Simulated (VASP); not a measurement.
InSb: geometry relaxation (part 1 of 2)

System: InSb (Fm-3m, 2 atoms in the cell).
Method: Kohn-Sham DFT of a periodic cell, r2SCAN with rVV10, VASP PAW PBE potentials, recommended, no spin polarisation (VASP 6.6.1).

The structure derives from a Materials Project entry.

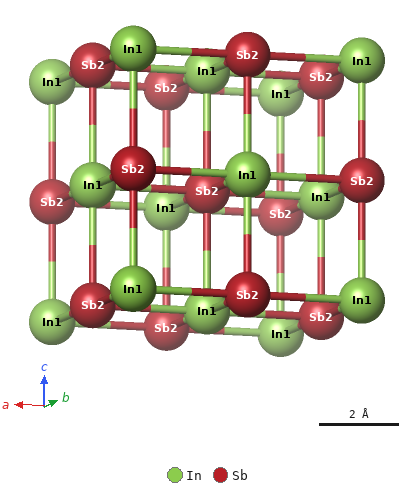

The input geometry (ball-and-stick view of the cell 4 times as large as that of the calculation, set on its symmetry axes, seen at an oblique angle; atoms are numbered from 1 in the order of the input). An atom can appear more than once, as a periodic image.

## INCAR
```
PREC     = Accurate       # precision mode
ENCUT    = 600            # plane-wave cutoff, eV
EDIFF    = 1E-7           # SCF threshold, eV
ISMEAR   = 0              # smearing method
SIGMA    = 0.1            # smearing width, eV
LREAL    = False          # projectors in reciprocal space
LASPH    = True           # aspherical terms in the spheres
NELM     = 60             # most SCF steps
ALGO     = Normal         # electronic algorithm
ISIF     = 3              # what is computed and relaxed
LWAVE    = False          # write WAVECAR
LCHARG   = False          # write CHGCAR
METAGGA  = R2SCAN         # meta-GGA
LMIXTAU  = True         
LUSE_VDW = True         
IVDW_NL  = 2            
BPARAM   = 11.95        
CPARAM   = 0.0093       
IBRION   = 2              # ionic algorithm
NSW      = 90             # ionic steps
EDIFFG   = -0.005         # ionic threshold
```

## KPOINTS
```
regular mesh
0
Gamma
  12 12 12
```

## POSCAR
```
InSb
1.0
    0.0000000000      3.0735130000      3.0735130000
    3.0735130000      0.0000000000      3.0735130000
    3.0735130000      3.0735130000      0.0000000000
In Sb
1 1
Direct
    0.0000000000      0.0000000000      0.0000000000
    0.5000000000      0.5000000000      0.5000000000
```

Run on 1 thread of Intel Xeon (Granite Rapids), 64 GiB of memory available, shared host.

Command:
```bash
cat potpaw_PBE.64/In_d/POTCAR potpaw_PBE.64/Sb/POTCAR > POTCAR
mpirun -np 1 vasp_std > vasp.out
```

## OSZICAR
```
N       E                     dE             d eps       ncg     rms          rms(c)
DAV:   1     0.740355160128E+02    0.74036E+02   -0.90896E+03  1872   0.165E+03
DAV:   2    -0.433841767111E+02   -0.11742E+03   -0.11480E+03  1987   0.351E+02
DAV:   3    -0.507042714266E+02   -0.73201E+01   -0.71986E+01  2415   0.908E+01
DAV:   4    -0.509082078227E+02   -0.20394E+00   -0.20336E+00  2383   0.161E+01
DAV:   5    -0.509175294240E+02   -0.93216E-02   -0.93210E-02  2715   0.281E+00    0.429E+00
DAV:   6    -0.477821831700E+02    0.31353E+01   -0.18679E+00  2257   0.283E+01    0.232E+00
DAV:   7    -0.477266606825E+02    0.55522E-01   -0.45746E-01  1887   0.945E+00    0.128E+00
DAV:   8    -0.477890322490E+02   -0.62372E-01   -0.33656E-01  1897   0.564E+00    0.871E-01
DAV:   9    -0.478423300243E+02   -0.53298E-01   -0.31770E-02  2002   0.222E+00    0.512E-01
DAV:  10    -0.478425269004E+02   -0.19688E-03   -0.12317E-03  3063   0.255E-01    0.787E-01
DAV:  11    -0.478436740526E+02   -0.11472E-02   -0.54619E-05  2042   0.850E-02    0.841E-01
DAV:  12    -0.478548181950E+02   -0.11144E-01   -0.21855E-02  1987   0.119E+00    0.142E-01
DAV:  13    -0.478547561687E+02    0.62026E-04   -0.13842E-03  2222   0.305E-01    0.911E-02
DAV:  14    -0.478547650751E+02   -0.89064E-05   -0.18914E-05  2771   0.377E-02    0.969E-02
DAV:  15    -0.478547412940E+02    0.23781E-04   -0.11440E-04  2068   0.833E-02    0.106E-01
DAV:  16    -0.478547542871E+02   -0.12993E-04   -0.10212E-04  2087   0.138E-01    0.105E-01
DAV:  17    -0.478547613960E+02   -0.71089E-05   -0.17096E-05  2042   0.482E-02    0.103E-01
DAV:  18    -0.478547598632E+02    0.15328E-05   -0.59708E-06  2002   0.384E-02    0.923E-02
DAV:  19    -0.478547606400E+02   -0.77685E-06   -0.62285E-07  2202   0.987E-03    0.965E-02
DAV:  20    -0.478547610037E+02   -0.36365E-06   -0.47706E-08  1186   0.278E-03    0.987E-02
DAV:  21    -0.478547609532E+02    0.50507E-07   -0.68718E-08  1026   0.444E-03
   1 F= -.47854761E+02 E0= -.47850145E+02  d E =-.478548E+02
       N       E                     dE             d eps       ncg     rms          rms(c)
DAV:   1    -0.484012326858E+02   -0.54647E+00   -0.13593E+01  2377   0.693E+01    0.539E+00
DAV:   2    -0.479197027360E+02    0.48153E+00   -0.11964E+00  2417   0.265E+01    0.155E+00
DAV:   3    -0.478646204595E+02    0.55082E-01   -0.14660E-01  2392   0.836E+00    0.944E-01
DAV:   4    -0.478569492160E+02    0.76712E-02   -0.70554E-02  1907   0.333E+00    0.569E-01
DAV:   5    -0.478667581130E+02   -0.98089E-02   -0.17459E-02  1882   0.176E+00    0.201E-01
DAV:   6    -0.478594060698E+02    0.73520E-02   -0.14060E-02  1882   0.154E+00    0.147E-01
DAV:   7    -0.478666311399E+02   -0.72251E-02   -0.63112E-03  1882   0.104E+00    0.121E-01
DAV:   8    -0.478665525524E+02    0.78588E-04   -0.87711E-05  2212   0.972E-02    0.462E-02
DAV:   9    -0.478667333157E+02   -0.18076E-03   -0.34386E-04  1942   0.238E-01    0.343E-02
DAV:  10    -0.478667576756E+02   -0.24360E-04   -0.56905E-05  1922   0.103E-01    0.213E-02
DAV:  11    -0.478667658163E+02   -0.81407E-05   -0.84092E-06  2067   0.503E-02    0.154E-02
DAV:  12    -0.478667653541E+02    0.46216E-06   -0.12789E-06  2112   0.212E-02    0.698E-03
DAV:  13    -0.478667656357E+02   -0.28156E-06   -0.12250E-07  1491   0.649E-03    0.210E-03
DAV:  14    -0.478667647564E+02    0.87924E-06   -0.12754E-07  1395   0.685E-03    0.184E-03
DAV:  15    -0.478667652514E+02   -0.49500E-06   -0.27668E-08   986   0.350E-03    0.129E-04
DAV:  16    -0.478667650801E+02    0.17137E-06   -0.56428E-09   971   0.132E-03    0.114E-04
DAV:  17    -0.478667651421E+02   -0.61991E-07   -0.11676E-09   981   0.603E-04
   2 F= -.47866765E+02 E0= -.47862481E+02  d E =-.120042E-01
       N       E                     dE             d eps       ncg     rms          rms(c)
DAV:   1    -0.479258307124E+02   -0.59066E-01   -0.15629E+00  2377   0.260E+01    0.157E+00
DAV:   2    -0.478769999872E+02    0.48831E-01   -0.10832E-01  2447   0.722E+00    0.542E-01
DAV:   3    -0.478697485350E+02    0.72515E-02   -0.21435E-02  2392   0.317E+00    0.235E-01
DAV:   4    -0.478703241616E+02   -0.57563E-03   -0.26527E-03  1897   0.585E-01    0.268E-01
DAV:   5    -0.478702747246E+02    0.49437E-04   -0.35744E-04  2157   0.206E-01    0.177E-01
DAV:   6    -0.478697529145E+02    0.52181E-03   -0.12274E-03  1897   0.491E-01    0.603E-02
DAV:   7    -0.478702880340E+02   -0.53512E-03   -0.57796E-04  1887   0.314E-01    0.314E-02
DAV:   8    -0.478702509620E+02    0.37072E-04   -0.51882E-05  2052   0.822E-02    0.225E-02
DAV:   9    -0.478702829884E+02   -0.32026E-04   -0.86088E-05  1892   0.131E-01    0.142E-02
DAV:  10    -0.478702941747E+02   -0.11186E-04   -0.74322E-06  2012   0.401E-02    0.887E-03
DAV:  11    -0.478702937920E+02    0.38276E-06   -0.22467E-07  2439   0.533E-03    0.624E-03
DAV:  12    -0.478702941527E+02   -0.36079E-06   -0.56306E-08  1116   0.353E-03    0.224E-03
DAV:  13    -0.478702933093E+02    0.84347E-06   -0.11939E-07  1379   0.610E-03    0.119E-03
DAV:  14    -0.478702937723E+02   -0.46307E-06   -0.16962E-08   986   0.211E-03    0.543E-04
DAV:  15    -0.478702935926E+02    0.17972E-06   -0.43190E-09   966   0.121E-03    0.659E-04
DAV:  16    -0.478702936449E+02   -0.52316E-07   -0.13090E-09   966   0.494E-04
   3 F= -.47870294E+02 E0= -.47865877E+02  d E =-.155327E-01
       N       E                     dE             d eps       ncg     rms          rms(c)
DAV:   1    -0.478703925532E+02   -0.98961E-04   -0.25899E-03  2382   0.103E+00    0.665E-02
DAV:   2    -0.478703080287E+02    0.84524E-04   -0.19003E-04  2447   0.307E-01    0.218E-02
DAV:   3    -0.478702979655E+02    0.10063E-04   -0.33413E-05  2372   0.126E-01    0.106E-02
DAV:   4    -0.478702985457E+02   -0.58026E-06   -0.59562E-06  1902   0.284E-02    0.103E-02
DAV:   5    -0.478702999044E+02   -0.13587E-05   -0.14289E-06  2102   0.130E-02    0.409E-03
DAV:   6    -0.478702980208E+02    0.18836E-05   -0.27052E-06  1902   0.226E-02    0.260E-03
DAV:   7    -0.478702997374E+02   -0.17166E-05   -0.92912E-07  1887   0.124E-02    0.203E-03
DAV:   8    -0.478702997437E+02   -0.62948E-08   -0.19269E-08   971   0.142E-03
   4 F= -.47870300E+02 E0= -.47865888E+02  d E =-.155388E-01
```

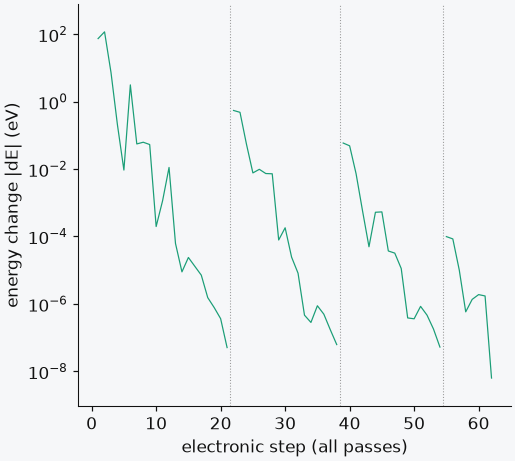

Convergence of the self-consistent field: energy change |dE| against the electronic step. Each stretch between dotted lines is the SCF of one geometry step of a relaxation. The 4 ionic steps take 8 to 21 electronic steps each. The density is held fixed in the first few steps, and dE rises again when its update begins.

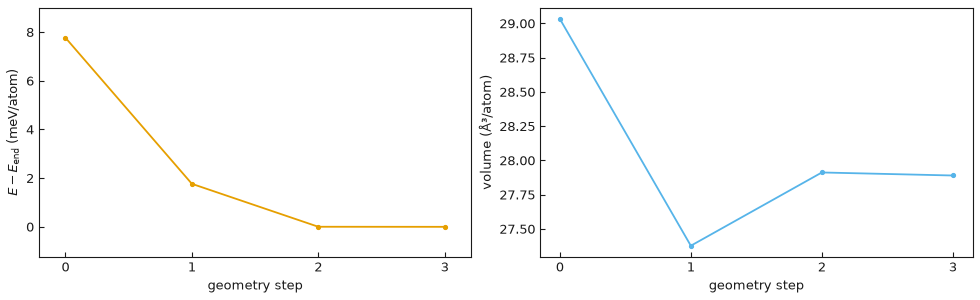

Progress of the relaxation, step by step (steps are counted from 0).

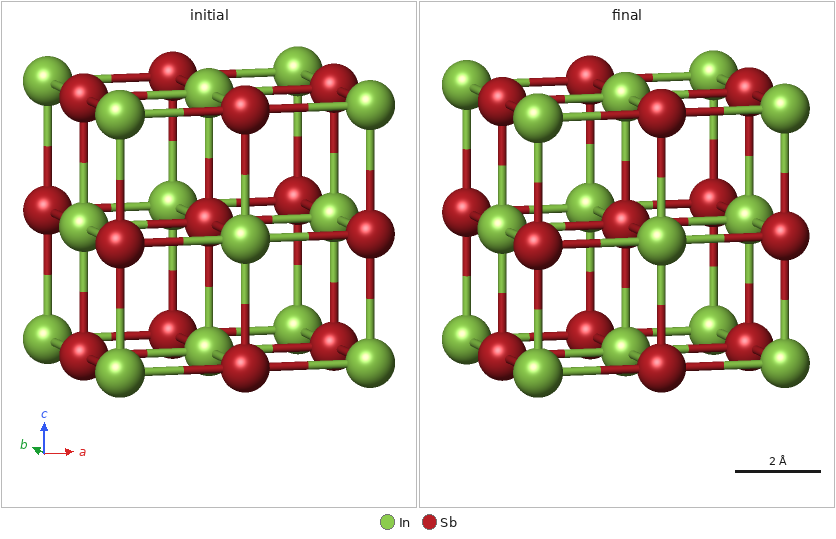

Before (left) and after (right) the relaxation, at one scale (ball-and-stick view of the cell 4 times as large as that of the calculation, set on its symmetry axes, seen slightly off an axis). After 3 geometry steps the energy has fallen by 7.8 meV per atom. All forces vanish by symmetry, so only the cell relaxes. No atom moves by more than 0.005 Å relative to the cell. The drawn cell changes as follows: a = b = c 6.147 → 6.065 Å (−1.3 %); the volume changes by −3.9 %. Among the contacts that change: In1–Sb2 3.074 → 3.033 Å. The space group stays Fm-3m (No. 225). (Atoms are counted from 1 in the order of the input.)

## Parts of OUTCAR
```
PREC = Accurate
   ENCUT = 600
   EDIFF = 1E-7
   ISMEAR = 0
   LREAL = False
   LASPH = True
   NELM = 60
   ISIF = 3
   METAGGA = R2SCAN
   IVDW_NL = 2
   BPARAM = 11.95
   IBRION = 2
   NSW = 90
   EDIFFG = -0.005

 ion  position               nearest neighbor table
   1  0.000  0.000  0.000-   2 3.07   2 3.07   2 3.07   2 3.07   2 3.07   2 3.07
   2  0.500  0.500  0.500-   1 3.07   1 3.07   1 3.07   1 3.07   1 3.07   1 3.07

  LATTYP: Found a face centered cubic cell.
 ALAT       =     6.1470260000

  Lattice vectors:

 A1 = (   0.0000000000,   3.0735130000,   3.0735130000)
 A2 = (   3.0735130000,   0.0000000000,   3.0735130000)
 A3 = (   3.0735130000,   3.0735130000,   0.0000000000)

Analysis of symmetry for initial positions (statically):
=====================================================================
 Subroutine PRICEL returns:
 Original cell was already a primitive cell.

 Routine SETGRP: Setting up the symmetry group for a
 face centered cubic supercell.

 Subroutine GETGRP returns: Found 48 space group operations
 (whereof 48 operations were pure point group operations)
 out of a pool of 48 trial point group operations.

The static configuration has the point symmetry O_h .

Analysis of symmetry for dynamics (positions and initial velocities):
=====================================================================
 Subroutine PRICEL returns:
 Original cell was already a primitive cell.

 Routine SETGRP: Setting up the symmetry group for a
 face centered cubic supercell.

 Subroutine GETGRP returns: Found 48 space group operations
 (whereof 48 operations were pure point group operations)
 out of a pool of 48 trial point group operations.

The dynamic configuration has the point symmetry O_h .

 Subroutine INISYM returns: Found 48 space group operations
 (whereof 48 operations are pure point group operations),
 and found     1 'primitive' translations

----------------------------------------------------------------------------------------

                                     Primitive cell

  volume of cell :      58.0678

  direct lattice vectors                    reciprocal lattice vectors
     0.000000000  3.073513000  3.073513000    -0.162680295  0.162680295  0.162680295
     3.073513000  0.000000000  3.073513000     0.162680295 -0.162680295  0.162680295
     3.073513000  3.073513000  0.000000000     0.162680295  0.162680295 -0.162680295

  length of vectors
     4.346603769  4.346603769  4.346603769     0.281770535  0.281770535  0.281770535

  position of ions in fractional coordinates (direct lattice)
     0.000000000  0.000000000  0.000000000
     0.500000000  0.500000000  0.500000000

  ion indices of the primitive-cell ions
   primitive index   ion index
                 1           1
                 2           2

----------------------------------------------------------------------------------------

 KPOINTS: regular mesh

Automatic generation of k-mesh.
 Grid dimensions read from file:
 generate k-points for:   12   12   12

 Generating k-lattice:

  Cartesian coordinates                     Fractional coordinates (reciprocal lattice)
    -0.013556691  0.013556691  0.013556691     0.083333333  0.000000000  0.000000000
     0.013556691 -0.013556691  0.013556691     0.000000000  0.083333333  0.000000000
     0.013556691  0.013556691 -0.013556691     0.000000000  0.000000000  0.083333333

  Length of vectors
     0.023480878  0.023480878  0.023480878

  Shift w.r.t. Gamma in fractional coordinates (k-lattice)
     0.000000000  0.000000000  0.000000000

 Subroutine IBZKPT returns following result:
 ===========================================

 Found     72 irreducible k-points:

 Following reciprocal coordinates:
            Coordinates               Weight
  0.000000  0.000000  0.000000      1.000000
  0.083333  0.000000  0.000000      8.000000
  0.166667  0.000000  0.000000      8.000000
  0.250000  0.000000  0.000000      8.000000
  0.333333  0.000000  0.000000      8.000000
  0.416667  0.000000  0.000000      8.000000
  0.500000  0.000000  0.000000      4.000000
  0.083333  0.083333  0.000000      6.000000
  0.166667  0.083333  0.000000     24.000000
  0.250000  0.083333  0.000000     24.000000
  0.333333  0.083333  0.000000     24.000000
  0.416667  0.083333  0.000000     24.000000
  0.500000  0.083333  0.000000     24.000000
 -0.416667  0.083333  0.000000     24.000000
 -0.333333  0.083333  0.000000     24.000000
 -0.250000  0.083333  0.000000     24.000000
 -0.166667  0.083333  0.000000     24.000000
 -0.083333  0.083333  0.000000     12.000000
  0.166667  0.166667  0.000000      6.000000
  0.250000  0.166667  0.000000     24.000000
  0.333333  0.166667  0.000000     24.000000
  0.416667  0.166667  0.000000     24.000000
  0.500000  0.166667  0.000000     24.000000
 -0.416667  0.166667  0.000000     24.000000
 [... further k-points ...]
```

Timing: the VASP run behind this (2 atoms in its input) needed 11 min of wall time on one MPI rank of Intel Xeon 6975P-C (Granite Rapids). The machine was shared with other jobs.
